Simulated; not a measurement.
**Run report: HfCrAgS₄, field-gradient calculation (part 1 of 2)**

HfCrAgS₄ (14 atoms in the cell), computed with DFT, PBE, plane-wave PAW, default files, scalar-relativistic, spin-polarised.

The structure derives from a Materials Project entry. It belongs to a series of runs on one base structure; here: antiparallel start moments. Figures and captions count atoms from 1; the log counts them from 0 in places.

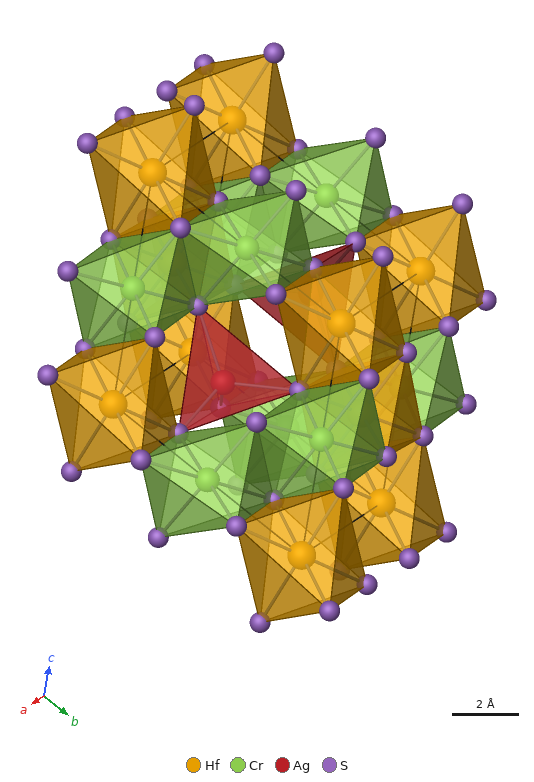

**Figure 1.** The structure as given in the input (polyhedral view of the cell of the calculation, seen slightly off an axis; polyhedra are completed across the faces of the cell).

**Input file**
```yaml
crystal:
  lattice:
    - [-3.713773, 3.716773, 5.214735]
    - [3.713773, -3.716773, 5.214735]
    - [3.713773, 3.716773, -5.214735]
  atoms:
    - { symbol: Hf, position: [0.0, 0.0, 0.0] }
    - { symbol: Hf, position: [0.5, 0.0, 0.5] }
    - { symbol: Cr, position: [0.0, 0.0, 0.5], spin: 3.0 }
    - { symbol: Cr, position: [0.0, 0.5, 0.0], spin: -3.0 }
    - { symbol: Ag, position: [0.379567, 0.629567, 0.75] }
    - { symbol: Ag, position: [0.620433, 0.370433, 0.25] }
    - { symbol: S, position: [0.234039, 0.749651, 0.015612] }
    - { symbol: S, position: [0.765961, 0.781573, 0.515612] }
    - { symbol: S, position: [0.209021, 0.242948, 0.966073] }
    - { symbol: S, position: [0.776875, 0.242948, 0.533927] }
    - { symbol: S, position: [0.790979, 0.757052, 0.033927] }
    - { symbol: S, position: [0.223125, 0.757052, 0.466073] }
    - { symbol: S, position: [0.765961, 0.250349, 0.984388] }
    - { symbol: S, position: [0.234039, 0.218427, 0.484388] }
magnetization:
  spin_polarized: true
kpoints:
  mp_grid: { grid: [5, 5, 5] }
scf:
  occupations: { method: fermi_dirac, width: 0.02 }
hamiltonian:
  xc: pbe
  pseudopotentials: { kind: paw }
output:
  forces: true
  stress: true
  populations: true
  efg:
    quadrupole_moments_barn: { Hf: 3.365, Cr: -0.15, S: -0.0694 }
    contact_densities: true
```

Command:
```bash
dft run input.yaml --threads 1 --pin off --max-ram 3072MiB --backend cpu --events-out ev --progress --plain --runs-dir out
```

**Log**
```
Ag, Hf: output.efg is read without spin–orbit coupling, which moves field gradients at and beside such atoms by some per cent and up to a factor of two; PAW files take it under magnetization.noncollinear and magnetization.spin_orbit
Engine: dft, aarch64-unknown-linux-gnu
Pseudopotentials: kind: paw
Pseudopotential: Hf, paw, valence charge 26, recommended cutoff 420 eV (normal), Hf.paw
Pseudopotential: Cr, paw, valence charge 14, recommended cutoff 420 eV (normal), Cr.paw
Pseudopotential: Ag, paw, valence charge 19, recommended cutoff 420 eV (normal), Ag.paw
Pseudopotential: S, paw, valence charge 6, recommended cutoff 420 eV (normal), S.paw
Functional definition: PBE
  parameter kappa = 0.804
  parameter beta = 0.06672455060314922
  exchange = pbe_x(kappa = kappa, mu = beta*pi^2/3)
  correlation = pbe_c(beta = beta)
Crystal: 14 atoms, lattice volume = 287.921 Å³
Basis set: ecut = 420 eV, 5657 PW (Γ), exchange–correlation on 100×100×100 points (8 copies of the dense FFT grid, shifted against one another)
Bands: 104, of which v1, the nominal top of the filled ones, is band 83 counted from 1 (82 counted from 0)
Symmetry: 4 space group operations
Space group: C2/m (ITA 12), of the structure as read, at distance tolerance 6.6e-5 Å
Magnetic group: BNS 74.559 (UNI 657), of the structure as read, at distance tolerance 6.6e-5 Å
k-points: 39 of 125
Non-local potential: Hf, projectors of the file, l = 0: 3, l = 1: 2, l = 2: 2, l = 3: 3
Non-local potential: Cr, projectors of the file, l = 0: 3, l = 1: 2, l = 2: 3, l = 3: 1
Non-local potential: Ag, projectors of the file, l = 0: 3, l = 1: 2, l = 2: 2, l = 3: 1
Non-local potential: S, projectors of the file, l = 0: 2, l = 1: 2, l = 2: 2
PAW form: soft (Blöchl's): semilocal exchange-correlation on the pseudo side does not see the compensation charge
PAW one-centre angular grid: Hf, 590 points (default); XC on 64 Gauss nodes
PAW one-centre angular grid: Cr, 590 points (default); XC on 64 Gauss nodes
PAW one-centre angular grid: Ag, 590 points (default); XC on 64 Gauss nodes
PAW one-centre angular grid: S, 110 points (default); XC on 64 Gauss nodes
Initial density: superposition of atomic densities (chi_scale 0.1, normalization cell, long waves kept (reshape's long-wave potential 0.10 eV rms))
Starting moments: Σ|m| = 6 μB on 2 of 14 sites
Starting magnetic order: altermagnet, d-wave, planar spin-momentum locking; spin-degenerate planes through Γ normal to [0 1 1], [1 1 0] of the run's lattice
Initial wavefunctions: pseudopotential atomic-orbital guess
Functional: x = pbe(κ = 0.804, μ = 0.2195149727645171), c = pbe(β = 0.06672455060314922)
SCF iter   1: F=—  HF=-60638.935103 eV  |F-HF|=—  |Δ(HF+E_count)|=         —  Δρ=1.42e-1 (↑1.42e-1 ↓1.42e-1)  dr2=6.85e2  dr2_m=3.95e-1  M=-0.000 μB ∫|m|=6.795 μB  β_m=0.30  ethr=3.10e-3  ⟨swp⟩=6.0  Hψ=29567  notcnv=0  defer=32
Mixer restart at iter 1: flushing history
preconditioner: auto → Kerker (q_TF=auto, 2.489 Å⁻¹)  [metal: Δε(μ)=0.007 eV  Ē_g=10.601 eV  σ=0.020 eV  W_gap=0.09  n_scr=64 (ndim 8)  ℏωp=23.8 eV  f_vac=0.020  D(μ)=13.83/eV (n_scr^D=136)]
spin=Collinear: Kerker preconditioning applied to the charge; magnetization (m = ρ↑ − ρ↓) channel mixes plain (no charge-response kernel on spin).
SCF iter   2: F=—  HF=-60614.794772 eV  |F-HF|=—  |Δ(HF+E_count)|=    2.41e1  Δρ=4.47e-2 (↑4.47e-2 ↓4.47e-2)  dr2=2.04e1  dr2_m=2.60e-1  M=0.000 μB ∫|m|=6.474 μB  β_m=0.28  ethr=3.10e-3  ⟨swp⟩=4.0  Hψ=21172  notcnv=0  defer=716
preconditioner: auto → Resta (q_TF=auto, 2.489 Å⁻¹)  ε∞=6.5  [insulator: Δε(μ)=0.729 eV  Ē_g=10.153 eV  σ=0.020 eV  W_gap=1.00  n_scr=64 (ndim 8)  ℏωp=23.8 eV  f_vac=0.009  D(μ)=0.00/eV (n_scr^D=0)  ε∞_Penn≈6.5]
spin=Collinear: Resta preconditioning applied to the charge; magnetization (m = ρ↑ − ρ↓) channel mixes plain (no charge-response kernel on spin).
SCF iter   3: F=—  HF=-60610.876183 eV  |F-HF|=—  |Δ(HF+E_count)|=    3.92e0  Δρ=2.78e-2 (↑2.78e-2 ↓2.78e-2)  dr2=7.90e0  dr2_m=2.05e-1  M=0.000 μB ∫|m|=6.566 μB  β_m=0.53  ethr=3.10e-3  ⟨swp⟩=2.0  Hψ=15834  notcnv=0  defer=1168
SCF iter   4: F=—  HF=-60609.109113 eV  |F-HF|=—  |Δ(HF+E_count)|=    1.77e0  Δρ=6.04e-3 (↑6.04e-3 ↓6.04e-3)  dr2=3.83e-1  dr2_m=1.61e-2  M=-0.000 μB ∫|m|=6.615 μB  β_m=0.57  ethr=3.10e-3  ⟨swp⟩=2.0  Hψ=16272  notcnv=0  defer=1170
SCF iter   5: F=—  HF=-60609.084925 eV  |F-HF|=—  |Δ(HF+E_count)|=   2.42e-2  Δρ=2.76e-3 (↑2.76e-3 ↓2.76e-3)  dr2=8.60e-2  dr2_m=3.67e-3  M=0.000 μB ∫|m|=6.649 μB  β_m=0.59  ethr=2.31e-4  ⟨swp⟩=2.1  Hψ=13886  notcnv=0  defer=1166
SCF iter   6: F=—  HF=-60609.082242 eV  |F-HF|=—  |Δ(HF+E_count)|=   2.68e-3  Δρ=9.89e-4 (↑9.89e-4 ↓9.89e-4)  dr2=1.38e-2  dr2_m=2.58e-5  M=0.000 μB ∫|m|=6.648 μB  β_m=0.76  ethr=5.18e-5  ⟨swp⟩=2.0  Hψ=14842  notcnv=0  defer=1166
SCF iter   7: F=—  HF=-60609.088016 eV  |F-HF|=—  |Δ(HF+E_count)|=   5.77e-3  Δρ=7.75e-4 (↑7.71e-4 ↓7.75e-4)  dr2=5.24e-3  dr2_m=3.91e-4  M=0.000 μB ∫|m|=6.635 μB  β_m=0.69  ethr=8.31e-6  ⟨swp⟩=2.0  Hψ=14746  notcnv=0  defer=1166
SCF iter   8: F=—  HF=-60609.089268 eV  |F-HF|=—  |Δ(HF+E_count)|=   1.25e-3  Δρ=2.70e-4 (↑2.69e-4 ↓2.70e-4)  dr2=1.24e-3  dr2_m=4.65e-6  M=0.000 μB ∫|m|=6.642 μB  β_m=0.79  ethr=3.16e-6  ⟨swp⟩=2.0  Hψ=14570  notcnv=0  defer=1166
SCF iter   9: F=—  HF=-60609.089902 eV  |F-HF|=—  |Δ(HF+E_count)|=   6.34e-4  Δρ=1.28e-4 (↑1.27e-4 ↓1.28e-4)  dr2=4.81e-4  dr2_m=5.89e-7  M=0.000 μB ∫|m|=6.639 μB  β_m=0.83  ethr=7.49e-7  ⟨swp⟩=2.0  Hψ=13354  notcnv=0  defer=1166
SCF iter  10: F=—  HF=-60609.089909 eV  |F-HF|=—  |Δ(HF+E_count)|=   6.62e-6  Δρ=5.15e-5 (↑4.47e-5 ↓5.15e-5)  dr2=3.55e-5  dr2_m=8.87e-7  M=0.000 μB ∫|m|=6.641 μB  β_m=0.92  ethr=2.90e-7  ⟨swp⟩=2.0  Hψ=10945  notcnv=0  defer=1166
SCF iter  11: F=—  HF=-60609.089902 eV  |F-HF|=—  |Δ(HF+E_count)|=   6.63e-6  Δρ=1.75e-5 (↑1.75e-5 ↓1.36e-5)  dr2=3.36e-6  dr2_m=6.42e-8  M=0.000 μB ∫|m|=6.641 μB  β_m=0.95  ethr=2.14e-8  ⟨swp⟩=2.0  Hψ=14190  notcnv=0  defer=1166
SCF iter  12: F=—  HF=-60609.089903 eV  |F-HF|=—  |Δ(HF+E_count)|=   8.96e-7  Δρ=1.80e-5 (↑1.80e-5 ↓1.28e-5)  dr2=2.27e-6  dr2_m=1.30e-7  M=-0.000 μB ∫|m|=6.640 μB  β_m=0.78  ethr=2.03e-9  ⟨swp⟩=2.0  Hψ=14385  notcnv=0  defer=1166
SCF iter  13: F=—  HF=-60609.089903 eV  |F-HF|=—  |Δ(HF+E_count)|=   1.42e-7  Δρ=6.37e-6 (↑3.59e-6 ↓6.37e-6)  dr2=3.26e-7  dr2_m=9.08e-9  M=0.000 μB ∫|m|=6.640 μB  β_m=0.80  ethr=1.37e-9  ⟨swp⟩=2.0  Hψ=14408  notcnv=0  defer=1166
SCF iter  14: F=—  HF=-60609.089903 eV  |F-HF|=—  |Δ(HF+E_count)|=   1.35e-7  Δρ=1.34e-6 (↑1.34e-6 ↓1.27e-6)  dr2=2.84e-8  dr2_m=2.43e-10  M=0.000 μB ∫|m|=6.640 μB  β_m=0.87  ethr=1.96e-10  ⟨swp⟩=2.0  Hψ=13514  notcnv=0  defer=1166
SCF iter  15: F=-60609.089903 eV  HF=-60609.089903 eV  |F-HF|=6.16e-9  |Δ(HF+E_count)|=   2.42e-8  Δρ=7.37e-7 (↑7.37e-7 ↓6.61e-7)  dr2=7.19e-9  dr2_m=5.06e-11  M=0.000 μB ∫|m|=6.640 μB  ethr=1.71e-11  ⟨swp⟩=10.6  Hψ=40261  notcnv=0
SCF 1 converged in 15 iterations: F = -60609.089903 eV  dr2 = 7.19e-9
  greatest PAW one-centre occupation: 1.000 electrons in one spin orbital (limit 2), on the Ag atom at site 5 (counted from 0), in its partial waves of l = 0
```

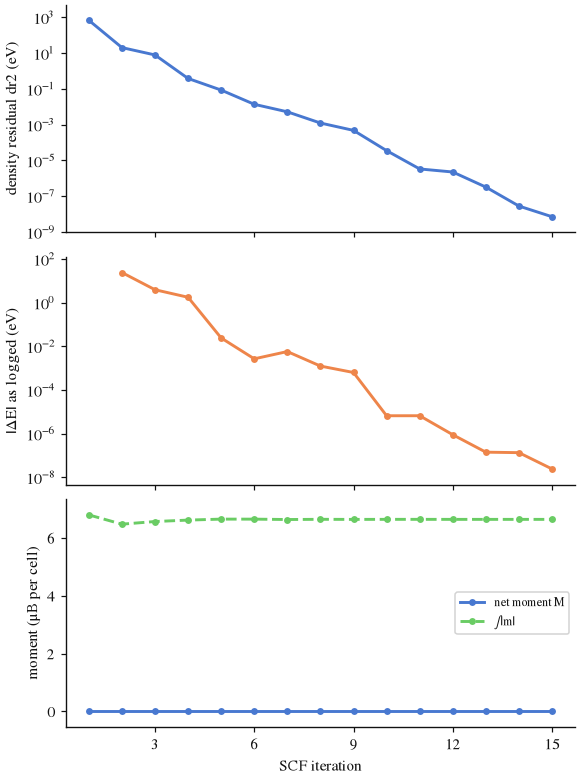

**Figure 2.** Convergence of the self-consistent field: density residual dr2, size of the energy change and magnetic moment against the SCF iteration. The residual falls at every step. The net moment stays at 0.0 μB per cell.

```
WARN: an SCF from ferromagnetic starting moments (0.00, 0.00, -3.00, -3.00, 0.00, 0.00, 0.00, 0.00, 0.00, 0.00, 0.00, 0.00, 0.00, 0.00 Bohr magnetons, atom by atom) was not made, by what the run has read of turns of its moments that order reads lower: the deck asks for what bars it, or types moments that do (magnetization.spin_polarized, in the input reference, names some of the keys), or the run goes by scf.lower_state_search: light, the default, which as a rule tries one only behind a close that has lost an order of both signs, or on which an open d or half-filled 4f shell of a PAW file has lost a moment that was set nearer to Hund's than to what is left; or, under a Hubbard U, one that names an f shell that the input leaves bare beside given moments, or a larger moment for a shell of low spin that is given one. standard, with a start from the atoms, tries one behind each close (in a relaxation, ahead of its steps or at their end). To set out from that order, type those moments (crystal.atoms[].spin; where shells were raised to Hund's moment, beside crystal.symmetry.detect: false) under scf.lower_state_search: light. The bands of the close that named these starting moments, or of the one ahead of a search that led to it (under cold or Methfessel-Paxton smearing those of the Gaussian ahead of it) read a cost of -41.45 meV for the turn to them, carried on from a small turn (-41.45 by the pairs of d shells alone)
SCF converged after 15 iterations
Magnetization: 0.0000 μB (83.0000 up, 83.0000 down)
Absolute magnetization: 6.6423 μB (∫|ρ↑−ρ↓|, with the PAW one-centre terms)
Spin contamination: 3.0907 ħ² per cell (⟨S²⟩ above its minimum at these occupations)
Per-site moments (μB) at R_I (Å): [(-3.716159302089124e-8, 1.0503648042711484), (-3.716159183370059e-8, 1.0503648042711484), (2.6394351417370276, 1.0080079263153492), (-2.6394342512962288, 1.0080079263153492), (-9.579687449583542e-9, 1.02676666081669), (-9.579687252683017e-9, 1.02676666081669), (0.014745666624265085, 1.0080079263153492), (-0.014745691047709663, 1.0080079263153494), (-1.5068187701629686e-8, 1.0132127462910008), (-1.5068187497983352e-8, 1.0132127462910006), (-1.506818767400847e-8, 1.0132127462910006), (-1.5068187783150334e-8, 1.013212746291001), (0.01474566662426484, 1.0080079263153494), (-0.014745691047709706, 1.0080079263153492)]
Free energy (F): -60609.089903 eV
Harris-Foulkes:  -60609.089903 eV  (|F-HF|=6.16e-9)
Internal energy: -60609.089903 eV  (E = F + TS)
E sigma→0 (E₀):  -60609.089903 eV
Fermi energy:    9.727206 eV
--- Per-component energies (eV) ---
  E_band       = -1650.358984
  E_kinetic    = 3433.382398
  E_local      = -25586.151161  (includes V_loc(G=0)·N_el)
  E_nonlocal   = -1936.058433
  E_hartree    = 11494.388340
  E_xc         = -2022.364089
  E_vxc        = -2052.817193  (∫ρ·V_xc dr)
  E_paw        = -28855.568580  (= ΣΔE_a)
  E_vpaw       = 1502.510472  (= ΣTr[D̂ρ^β])
  E_aug_tail   = 0.001390  (compensation charges beyond the density's cutoff)
  E_ewald      = -17136.719769
  E_smearing   = -0.000000  (= −TS)
  E_closure    = -0.000000  (closes the sum)
  Σ components = -60609.089903   (vs F -60609.089903, Δ=0.00e0)
--- Forces (eV/Å), atoms counted from 1 ---
  atom   1  Hf     0.00000000     0.00000000     0.00000000
  atom   2  Hf    -0.00000000     0.00000000     0.00000000
  atom   3  Cr     0.00000000     0.00000000     0.00000000
  atom   4  Cr    -0.00000000     0.00000000     0.00000000
  atom   5  Ag     0.00000057    -0.00000000     0.10869933
  atom   6  Ag    -0.00000057     0.00000000    -0.10869933
  atom   7  S     -0.08454141     0.00000000     0.05639433
  atom   8  S     -0.08454207    -0.00000000    -0.05639340
  atom   9  S     -0.00000069     0.00777222     0.13677656
  atom  10  S     -0.00000069    -0.00777222     0.13677656
  atom  11  S      0.00000069    -0.00777222    -0.13677656
  atom  12  S      0.00000069     0.00777222    -0.13677656
  atom  13  S      0.08454141    -0.00000000    -0.05639433
  atom  14  S      0.08454207     0.00000000     0.05639340
  max |Σ_I F_I| component: 1.39e-17 eV/Å
--- Stress (GPa, compression-positive) ---
       -0.225495       0.000000       0.000000
        0.000000       0.283010      -0.000000
        0.000000      -0.000000       0.401085
  P = ⅓ Tr σ = 0.1529 GPa (1.529 kbar)
```

Run time: the run behind this (14 atoms in its input) took 5.9 min of wall time on one thread of Arm Neoverse V2, with a peak memory of 1.8 GiB. The host was shared, and the program was a development build.
